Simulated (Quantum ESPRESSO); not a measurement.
# How the atoms sit in Ga₂CdSe₄

Ga₂CdSe₄ (space group I4̄, No. 82), a = 5.862 Å and c = 10.934 Å. Cell and atoms were relaxed with PBE in Quantum ESPRESSO.

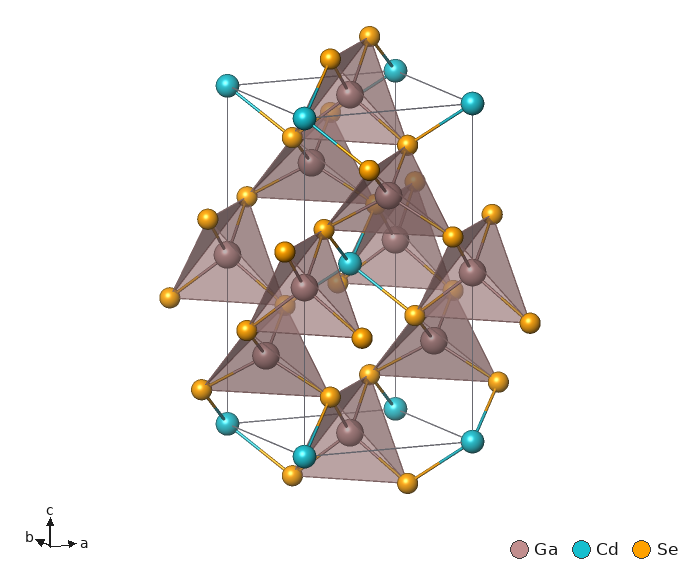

The Ga atoms sit inside the shaded polyhedra. The frame is the conventional cell. Atoms beyond the cell are drawn where they complete the neighbours of those inside.

Each Ga has four Se neighbours, 2.45 Å away, at the corners of a distorted tetrahedron. Around each Cd lie four Se, at the corners of a tetrahedron, 2.68 Å away. The GaSe₄ tetrahedra share corners with one another. No two CdSe₄ tetrahedra have an atom in common. Each Se is bound to one Cd and two Ga. Taken together, the bonds run through the whole crystal in three dimensions.

With 2 formula units in a cell of 375.8 Å³ the density is 5.02 g/cm³.

Measured cost: 17 min on 4 MPI ranks of Arm Neoverse V1, shared host (Quantum ESPRESSO's pw.x, cell relaxation, PBE, CdGa2Se4, 7 atoms, k-mesh 6×6×6, cutoff 612.3 eV).

[This study's Quantum ESPRESSO runs used version 7.5.]
